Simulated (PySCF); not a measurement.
# N2O (nitrous oxide) at revPBE/cc-pVTZ

What is the vertical ionisation energy of N2O (nitrous oxide) at revPBE/cc-pVTZ? The job is set up through a Python script.

The results are computed with PySCF 2.14.0.

1 further run of the same task is left out (set aside as unsound or not needed).

**Measured values to compare with.**

NIST CCCBDB quotes, for the gas: dipole moment 0.17 D.

The runs below are set against these values where they give the same quantity.

**1. The molecule**

N2O has 3 atoms, charge 0, and is taken as a singlet. SMILES: `N#[N+][O-]`. Geometry: relaxed at PBE0-D4/def2-TZVP.

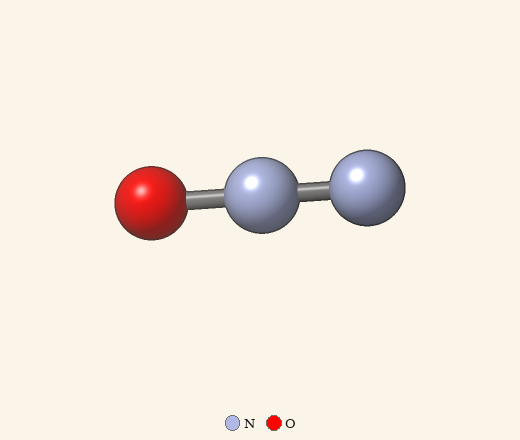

Viewed from a chosen angle; nitrogen light blue, oxygen red.

**2. The energy at revPBE/cc-pVTZ**

start.xyz

```xyz
3

N     -0.511700     1.001300    -0.167900
N     -0.008400     0.016500    -0.002800
O      0.520100    -1.017800     0.170700
```

job.py

```python
# N#[N+][O-]
from pyscf import gto, dft

mol = gto.Mole()
mol.atom = 'start.xyz'
mol.charge = 0
mol.basis = 'cc-pvtz'
mol.max_memory = 1860
mol.verbose = 4
mol.build()

calc0 = dft.RKS(mol)
calc0.xc = 'revpbe'
calc0.grids.level = 5
calc0.conv_tol = 1e-10
calc0.kernel()
if not calc0.converged:
    calc0 = calc0.newton().run(calc0.mo_coeff, calc0.mo_occ)

etot = calc0.e_tot
print('E = %.10f Eh' % etot)
```

Run with:

```
$ OMP_NUM_THREADS=1 python job.py
```

What it wrote:

```text
PySCF version 2.14.0

[INPUT] num. atoms = 3
[INPUT] num. electrons = 22
[INPUT] charge = 0
[INPUT] spin (= nelec alpha-beta = 2S) = 0
[INPUT] symmetry False subgroup None
[INPUT] Mole.unit = angstrom
[INPUT] Symbol           X                Y                Z      unit          X                Y                Z       unit  Magmom
[INPUT]  1 N     -0.511700000000   1.001300000000  -0.167900000000 AA   -0.966972857940   1.892182768527  -0.317285016314 Bohr   0.0
[INPUT]  2 N     -0.008400000000   0.016500000000  -0.002800000000 AA   -0.015873699446   0.031180481055  -0.005291233149 Bohr   0.0
[INPUT]  3 O      0.520100000000  -1.017800000000   0.170700000000 AA    0.982846557386  -1.923363249582   0.322576249463 Bohr   0.0

nuclear repulsion = 61.3478617589491
number of shells = 27
number of NR pGTOs = 126
number of NR cGTOs = 90
basis = cc-pvtz
ecp = {}

[... 55 lines left out ...]
converged SCF energy = -184.703551998371
E = -184.7035519984 Eh
```

It took 3.6 s on 1 thread of AMD EPYC 9B45 (Zen 5), shared host; peak memory 0.43 GiB.

**3. The doublet cation**

input.py

```python
from pyscf import gto, dft

mol = gto.M(
    atom='''
N     -0.966973     1.892183    -0.317285
N     -0.015874     0.031180    -0.005291
O      0.982847    -1.923363     0.322576
''',
    verbose=4,
    spin=1,
    max_memory=1860,
    basis='cc-pvtz',
    unit='bohr',
    charge=1,
)

mf = dft.UKS(mol)
mf.xc = 'revpbe'
mf.conv_tol = 1e-10
mf.grids.level = 5
mf.kernel()
if not mf.converged:
    mf = mf.newton().run(mf.mo_coeff, mf.mo_occ)

e_final = mf.e_tot
print(f'total energy: {e_final:.8f} hartree')
```

Run with:

```
$ OMP_NUM_THREADS=1 python input.py
```

What it wrote:

```text
PySCF version 2.14.0

[INPUT] num. atoms = 3
[INPUT] num. electrons = 21
[INPUT] charge = 1
[INPUT] spin (= nelec alpha-beta = 2S) = 1
[INPUT] symmetry False subgroup None
[INPUT] Mole.unit = bohr
[INPUT] Symbol           X                Y                Z      unit          X                Y                Z       unit  Magmom
[INPUT]  1 N     -0.511700075175   1.001300122490  -0.167899991367 AA   -0.966973000000   1.892183000000  -0.317285000000 Bohr   0.0
[INPUT]  2 N     -0.008400159046   0.016499745436  -0.002799876623 AA   -0.015874000000   0.031180000000  -0.005291000000 Bohr   0.0
[INPUT]  3 O      0.520100234221  -1.017799867927   0.170699867990 AA    0.982847000000  -1.923363000000   0.322576000000 Bohr   0.0

nuclear repulsion = 61.3478590084686
number of shells = 27
number of NR pGTOs = 126
number of NR cGTOs = 90
basis = cc-pvtz
ecp = {}

[... 35 lines left out ...]
WARN: beta  nocc = 10  HOMO -0.324244379381486 >= LUMO -0.324244368146538
[... 50 lines left out ...]
converged SCF energy = -184.234633594946  <S^2> = 0.75872473  2S+1 = 2.0087058
total energy: -184.23463359 hartree
```

Run time: 6.3 s. Hardware: 1 thread of AMD EPYC 9B45 (Zen 5), shared host; peak memory 0.44 GiB.

**4. What came out**

Level: revPBE/cc-pVTZ.

```
                                          quantity          value
                         singlet N2O: total energy  -184.70355 Eh
                        singlet N2O: dipole moment         0.20 D
                          singlet N2O: HOMO energy       -8.17 eV
                          singlet N2O: LUMO energy       -1.08 eV
                        singlet N2O: HOMO–LUMO gap        7.09 eV
                      doublet cation: total energy  -184.23463 Eh
doublet cation: HOMO energy (highest over α and β)      -17.88 eV
 doublet cation: LUMO energy (lowest over α and β)      -17.33 eV
                              doublet cation: ⟨S²⟩          0.759
vertical ionisation energy (to the doublet cation)      12.760 eV
```

In words: The vertical ionisation energy comes to 12.76 eV (294 kcal/mol). −ε(HOMO) before ionisation, 8.17 eV, is 4.59 eV below this ionisation energy. Mulliken charges (singlet N2O) run from -0.16 on O3 to +0.30 on N2. At revPBE/cc-pVTZ: Experiment gives 0.17 D for the dipole moment (NIST CCCBDB), so the computed value is 0.03 D (17 %) too high. Mulliken charges (doublet cation) run from +0.24 on O3 to +0.50 on N2; they depend strongly on the basis.
